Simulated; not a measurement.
# C2H4AlNO: one molecule under many settings, part 2 of 2

Gaussian basis; the settings change from run to run.

## (6) wB97/def2-mTZVP

Set apart from the defaults: finite nuclei.

in.yaml

```yaml
crystal:
  periodic: [false, false, false]
  atoms:
    - {symbol: N, position_ang: [0.490492, 2.141569, -0.964151]}
    - {symbol: C, position_ang: [0.700463, 0.946123, -0.793676]}
    - {symbol: C, position_ang: [1.052988, -0.285550, -0.503990]}
    - {symbol: O, position_ang: [0.517037, -1.027277, 0.497902]}
    - {symbol: Al, position_ang: [-0.996164, -1.102070, 1.269056]}
    - {symbol: H, position_ang: [-0.256789, 2.348795, -1.629469]}
    - {symbol: H, position_ang: [1.826126, -0.763847, -1.095363]}
    - {symbol: H, position_ang: [-2.174534, -0.203312, 0.719348]}
    - {symbol: H, position_ang: [-1.071118, -2.100631, 2.483343]}
basis:
  gaussian: {orbitals: def2-mTZVP, nuclear_model: gaussian}
hamiltonian: {xc: {name: wB97}}
output: {forces: true}
```

On the command line:

```bash
> dft run in.yaml --threads 2 --pin off --events-out ev --progress --plain --max-ram 4352MiB
```

The log of the run:

```text
Functional definition: wB97
  name "wB97"
  cite "Chai & Head-Gordon, J. Chem. Phys. 128, 084106 (2008) doi:10.1063/1.2834918"
  cite "Becke, J. Chem. Phys. 107, 8554 (1997) doi:10.1063/1.475007"
  parameter omega = 0.4/bohr
  parameter cx1 = 1.13116
  parameter cx2 = -2.74915
  parameter cx3 = 12.0900
  parameter cx4 = -5.71642
  parameter css1 = -2.55352
  parameter css2 = 11.8926
  parameter css3 = -26.9452
  parameter css4 = 17.0927
  parameter cos1 = 3.99051
  parameter cos2 = -17.0066
  parameter cos3 = 1.07292
  parameter cos4 = 8.88211
  # The coefficients of nought are those of the uniform gas.
  exchange = spin_sum(e_x_unif_sr(omega)*poly(b97_u_x, 1, cx1, cx2, cx3, cx4)) + exact_x_lr(omega)
  correlation = spin_sum(e_c_pw_same_spin*poly(b97_u_same, 1, css1, css2, css3, css4))
      + integral(e_c_pw_opposite_spin*poly(b97_u_opposite, 1, cos1, cos2, cos3, cos4))
1065 factors; their error is unknown
376 factors; integrals over basis functions are off by at most 1.6e-5 eV
mean field evaluation 1: about -12267.6166 eV, gradient 5.1e1 eV
mean field evaluation 2: about -12267.7496 eV, gradient 5.5e1 eV
mean field evaluation 4: about -12272.4558 eV, gradient 2.1e0 eV
mean field evaluation 8: about -12272.4661 eV, gradient 7.6e-2 eV
mean field evaluation 16: about -12272.4322 eV, gradient 1.3e-4 eV
mean field -12272.43222568 eV, -451.0035657403 hartree, gradient 1.2e-5 eV, S^2 0.000000; 0 other end points of the search recorded, 0 dependent functions left out
the calculation of the forces begins
reference -12272.43221352 eV, -451.0035652935 hartree; 22, 22 occupied and 93, 93 virtual orbitals, 1065 factors
Total energy: -12272.43221352 eV, -451.0035652935 hartree
Atom 0 at     0.490492     2.141569    -0.964151 Å, force    -0.066696     0.507609    -0.052358 eV/Å
Atom 1 at     0.700463     0.946123    -0.793676 Å, force     0.100081    -0.433192     0.096333 eV/Å
Atom 2 at     1.052988    -0.285550    -0.503990 Å, force     0.160736     0.243326    -0.398033 eV/Å
Atom 3 at     0.517037    -1.027277     0.497902 Å, force     0.047870    -0.225718     0.269039 eV/Å
Atom 4 at    -0.996164    -1.102070     1.269056 Å, force    -0.270144    -0.051640     0.169576 eV/Å
Atom 5 at    -0.256789     2.348795    -1.629469 Å, force    -0.017280    -0.038093    -0.013264 eV/Å
Atom 6 at     1.826126    -0.763847    -1.095363 Å, force     0.007564    -0.020221    -0.018810 eV/Å
Atom 7 at    -2.174534    -0.203312     0.719348 Å, force     0.049565    -0.029431     0.006134 eV/Å
Atom 8 at    -1.071118    -2.100631     2.483343 Å, force    -0.011696     0.047359    -0.058617 eV/Å
Dipole moment:    -0.299832    -0.176005    -0.210134 e Å
```

Run time: 4.8 s. Hardware: 2 threads of Arm Neoverse V2, shared host.

Largest force 0.515 eV/Å, dipole 1.95 D.

## (7) wPBEh/6-31++G**

This run has the search for lower states set to full.

in.yaml: that of step 6 with these lines changed.

```diff
@@ -13,4 +13,4 @@
 basis:
-  gaussian: {orbitals: def2-mTZVP, nuclear_model: gaussian}
-hamiltonian: {xc: {name: wB97}}
-output: {forces: true}
+  gaussian: {orbitals: "6-31++G**"}
+hamiltonian: {xc: {name: wPBEh}}
+scf: {lower_state_search: full}
```

Same command.

The log of the run:

```text
Functional definition: wPBEh
  name "wPBEh"
  cite "Heyd, Scuseria & Ernzerhof, J. Chem. Phys. 118, 8207 (2003) doi:10.1063/1.1564060"
  cite "Krukau, Vydrov, Izmaylov & Scuseria, J. Chem. Phys. 125, 224106 (2006) doi:10.1063/1.2404663"
  cite "Heyd & Scuseria, J. Chem. Phys. 120, 7274 (2004) doi:10.1063/1.1668634"
  cite "Ernzerhof & Perdew, J. Chem. Phys. 109, 3313 (1998) doi:10.1063/1.476928"
  cite "Perdew, Burke & Ernzerhof, Phys. Rev. Lett. 77, 3865 (1996) doi:10.1103/PhysRevLett.77.3865"
  parent pbe
  parameter a = 0.25
  parameter omega = 0.11/bohr
  exchange = wpbe_x - a*pbe_x_sr(omega) + a*exact_x_sr(omega)
  correlation = pbe_c
1256 factors; their error is unknown
135 factors; integrals over basis functions are off by at most 1.0e-6 eV
mean field evaluation 1: about -12254.9582 eV, gradient 6.2e1 eV
mean field evaluation 2: about -12233.4925 eV, gradient 1.1e2 eV
mean field evaluation 4: about -12262.7753 eV, gradient 1.0e1 eV
mean field evaluation 8: about -12263.0127 eV, gradient 2.0e-1 eV
mean field evaluation 16: about -12263.0535 eV, gradient 3.8e-4 eV
mean field -12263.05348503 eV, -450.6589033788 hartree, gradient 2.4e-5 eV, S^2 0.000000; 0 other end points of the search recorded, 0 dependent functions left out
reference -12263.05357692 eV, -450.6589067557 hartree; 22, 22 occupied and 101, 101 virtual orbitals, 1256 factors
Total energy: -12263.05357692 eV, -450.6589067557 hartree
```

Wall time 2.6 s (2 threads of Arm Neoverse V2, shared host).

## (8) wPBEh/aug-pcseg-2

Options: the search for lower states set to light.

in.yaml: that of step 7 with these lines changed.

```diff
@@ -13,4 +13,4 @@
 basis:
-  gaussian: {orbitals: "6-31++G**"}
+  gaussian: {orbitals: aug-pcseg-2}
 hamiltonian: {xc: {name: wPBEh}}
-scf: {lower_state_search: full}
+scf: {lower_state_search: light}
```

The command is unchanged.

The log of the run:

```text
Functional definition: wPBEh
  name "wPBEh"
  cite "Heyd, Scuseria & Ernzerhof, J. Chem. Phys. 118, 8207 (2003) doi:10.1063/1.1564060"
  cite "Krukau, Vydrov, Izmaylov & Scuseria, J. Chem. Phys. 125, 224106 (2006) doi:10.1063/1.2404663"
  cite "Heyd & Scuseria, J. Chem. Phys. 120, 7274 (2004) doi:10.1063/1.1668634"
  cite "Ernzerhof & Perdew, J. Chem. Phys. 109, 3313 (1998) doi:10.1063/1.476928"
  cite "Perdew, Burke & Ernzerhof, Phys. Rev. Lett. 77, 3865 (1996) doi:10.1103/PhysRevLett.77.3865"
  parent pbe
  parameter a = 0.25
  parameter omega = 0.11/bohr
  exchange = wpbe_x - a*pbe_x_sr(omega) + a*exact_x_sr(omega)
  correlation = pbe_c
1365 factors; their error is unknown
195 factors; integrals over basis functions are off by at most 2.5e-6 eV
mean field evaluation 1: about -12257.5537 eV, gradient 6.5e1 eV
mean field evaluation 2: about -12235.6648 eV, gradient 1.2e2 eV
mean field evaluation 4: about -12265.5675 eV, gradient 1.1e1 eV
mean field evaluation 8: about -12265.8271 eV, gradient 2.7e-1 eV
mean field evaluation 16: about -12265.8502 eV, gradient 4.1e-4 eV
mean field -12265.85019956 eV, -450.7616807420 hartree, gradient 4.0e-5 eV, S^2 0.000000; 0 other end points of the search recorded, 0 dependent functions left out
reference -12265.85026897 eV, -450.7616832928 hartree; 22, 22 occupied and 304, 304 virtual orbitals, 1365 factors
Total energy: -12265.85026897 eV, -450.7616832928 hartree
```

Wall time 8 s (2 threads of Arm Neoverse V2, shared host); peak memory 0.79 GiB.

## (9) B2GP-PLYP/def2-mTZVP

in.yaml: that of step 8 with these lines changed.

```diff
@@ -13,4 +13,3 @@
 basis:
-  gaussian: {orbitals: aug-pcseg-2}
-hamiltonian: {xc: {name: wPBEh}}
-scf: {lower_state_search: light}
+  gaussian: {orbitals: def2-mTZVP}
+hamiltonian: {xc: {name: B2GP-PLYP}}
```

Same command.

The log of the run:

```text
Functional definition: B2GP-PLYP
  name "B2GP-PLYP"
  cite "Karton, Tarnopolsky, Lamère, Schatz & Martin, J. Phys. Chem. A 112, 12868 (2008) doi:10.1021/jp801805p"
  cite "Becke, Phys. Rev. A 38, 3098 (1988) doi:10.1103/PhysRevA.38.3098"
  cite "Lee, Yang & Parr, Phys. Rev. B 37, 785 (1988) doi:10.1103/PhysRevB.37.785"
  parameter a = 0.65
  parameter c = 0.36
  exchange = (1 - a)*b88_x + a*exact_x
  correlation = (1 - c)*lyp_c + c*(mp2_os + mp2_ss)
1055 factors; integrals over basis functions are off by at most 1.0e-3 eV
mean field evaluation 1: about -12250.5156 eV, gradient 4.7e1 eV
mean field evaluation 2: about -12250.6046 eV, gradient 4.7e1 eV
mean field evaluation 4: about -12254.7455 eV, gradient 6.1e0 eV
mean field evaluation 8: about -12254.8262 eV, gradient 4.9e-1 eV
mean field evaluation 16: about -12254.8270 eV, gradient 2.1e-4 eV
mean field -12254.82701133 eV, -450.3565860462 hartree, gradient 5.1e-6 eV, S^2 0.000000; 0 other end points of the search recorded, 0 dependent functions left out
9 core orbitals not correlated: weight in the atoms' cores, before any rotation towards them, 1.000 or more for the frozen orbitals, at most 0.000 for the correlated occupied ones
reference -12254.82714200 eV, -450.3565908484 hartree; 13, 13 occupied and 93, 93 virtual orbitals, 1055 factors
second order -21.49593790 eV of doubles, -0.00000000 eV of singles
Total energy: -12262.56567965 eV, -450.6409768615 hartree
```

Wall time 2.6 s (2 threads of Arm Neoverse V2, shared host).

## (10) PBE/pcseg-2

Set apart from the defaults: atoms shaken by 0.03 Å, density fitting with def2-universal-jkfit, D4 dispersion, the search for lower states set to light.

in.yaml

```yaml
crystal:
  periodic: [false, false, false]
  atoms:
    - {symbol: N, position_ang: [0.524246, 2.129569, -0.965294]}
    - {symbol: C, position_ang: [0.687797, 0.925300, -0.790324]}
    - {symbol: C, position_ang: [1.009662, -0.299152, -0.505713]}
    - {symbol: O, position_ang: [0.485550, -1.066882, 0.481894]}
    - {symbol: Al, position_ang: [-0.977764, -1.132104, 1.340986]}
    - {symbol: H, position_ang: [-0.283512, 2.315452, -1.636729]}
    - {symbol: H, position_ang: [1.853997, -0.736806, -1.123730]}
    - {symbol: H, position_ang: [-2.139499, -0.222904, 0.717975]}
    - {symbol: H, position_ang: [-1.058073, -2.106785, 2.483181]}
basis:
  gaussian: {orbitals: pcseg-2, fitting: {mean_field: def2-universal-jkfit}}
hamiltonian: {xc: {name: PBE}, dispersion: d4}
scf: {lower_state_search: light}
output: {forces: true}
```

Same command.

The log of the run:

```text
Functional definition: PBE
  name "PBE"
  cite "Perdew, Burke & Ernzerhof, Phys. Rev. Lett. 77, 3865 (1996) doi:10.1103/PhysRevLett.77.3865"
  parent pbe
  parameter kappa = 0.804
  parameter beta = 0.06672455060314922
  exchange = pbe_x(kappa = kappa, mu = beta*pi^2/3)
  correlation = pbe_c(beta = beta)
504 factors; integrals over basis functions are off by at most 1.3e0 eV
mean field evaluation 1: about -12252.6256 eV, gradient 7.5e1 eV
mean field evaluation 2: about -12199.0305 eV, gradient 1.6e2 eV
mean field evaluation 4: about -12263.2634 eV, gradient 2.0e1 eV
mean field evaluation 8: about -12264.1872 eV, gradient 5.6e-1 eV
mean field evaluation 16: about -12264.1878 eV, gradient 2.7e-5 eV
mean field -12264.18776436 eV, -450.7005873754 hartree, gradient 2.7e-5 eV, S^2 0.000000; 0 other end points of the search recorded, 0 dependent functions left out
the calculation of the forces begins
reference -12264.18782258 eV, -450.7005895149 hartree; 22, 22 occupied and 188, 188 virtual orbitals, 504 factors
Total energy: -12264.35653985 eV, -450.7067897600 hartree
Atom 0 at     0.524246     2.129569    -0.965294 Å, force    -1.247185     0.937413    -0.867604 eV/Å
Atom 1 at     0.687797     0.925300    -0.790324 Å, force    -0.266632     0.571522     0.010127 eV/Å
Atom 2 at     1.009662    -0.299152    -0.505713 Å, force     1.567309    -1.530827    -0.668651 eV/Å
Atom 3 at     0.485550    -1.066882     0.481894 Å, force     0.431412    -0.226893     0.125316 eV/Å
Atom 4 at    -0.977764    -1.132104     1.340986 Å, force    -0.507407     0.844528    -1.022643 eV/Å
Atom 5 at    -0.283512     2.315452    -1.636729 Å, force     0.954013     0.011410     0.625764 eV/Å
Atom 6 at     1.853997    -0.736806    -1.123730 Å, force    -0.936930     0.195077     0.671326 eV/Å
Atom 7 at    -2.139499    -0.222904     0.717975 Å, force     0.024658    -0.061700     0.187165 eV/Å
Atom 8 at    -1.058073    -2.106785     2.483181 Å, force    -0.019239    -0.740530     0.939199 eV/Å
Dipole moment:    -0.247189    -0.165099    -0.087533 e Å
```

Run time: 2.3 s. Hardware: 2 threads of Arm Neoverse V2, shared host.

Largest force 2.291 eV/Å, dipole 1.49 D.

## (11) All runs side by side

| level | charge | multiplicity | geometry | functions | energy (eV) | time |
| --- | --- | --- | --- | --- | --- | --- |
| PBE/def2-TZVPP | 0 | 1 | relaxed | 222 | -12264.172 | 1.4 s |
| PBE0-DH/aug-cc-pVDZ | 0 | 1 | relaxed | 155 | -12261.762 | 5.5 s |
| SPW92/cc-pVDZ | 0 | 1 | shaken | 94 | -12196.361 | 3.4 s |
| HSE06/def2-TZVPP | 0 | 3 | relaxed | 222 | -12261.378 | 13 s |
| wB97/def2-mTZVP | 0 | 1 | relaxed | 115 | -12272.432 | 4.8 s |
| wPBEh/6-31++G** | 0 | 1 | relaxed | 123 | -12263.054 | 2.6 s |
| wPBEh/aug-pcseg-2 | 0 | 1 | relaxed | 326 | -12265.850 | 8 s |
| B2GP-PLYP/def2-mTZVP | 0 | 1 | relaxed | 115 | -12262.566 | 2.6 s |
| PBE/pcseg-2 | 0 | 1 | shaken | 210 | -12264.357 | 2.3 s |

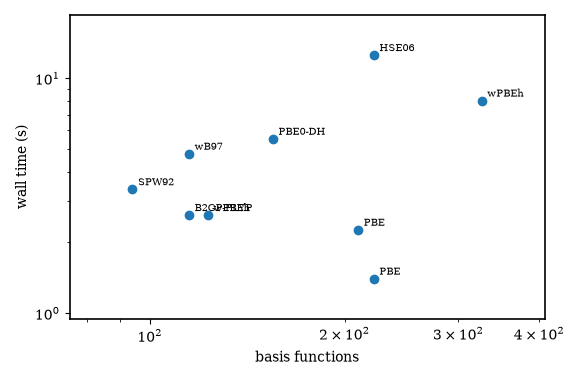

Wall time against the number of basis functions (shared host).

## (12) Results

This closing draws on all 2 parts.

```
                                         quantity                   value
                                             runs                       9
                                         quickest   PBE/def2-TZVPP, 1.4 s
                                          slowest  HSE06/def2-TZVPP, 13 s
spread of total energies, same state and geometry                 10.7 eV
```

In words: Run time spans a factor of 9, from PBE/def2-TZVPP to HSE06/def2-TZVPP. The jobs differ in tasks and options as well as level. Total energies at one charge and spin differ by 11 eV between levels, so only differences within one level mean anything. At the PBE0-D4/def2-TZVP geometry and in the same state, runs without warnings or point charges leave forces up to 0.51 eV/Å (wB97/def2-mTZVP), against 3.4 eV/Å where the atoms were moved.
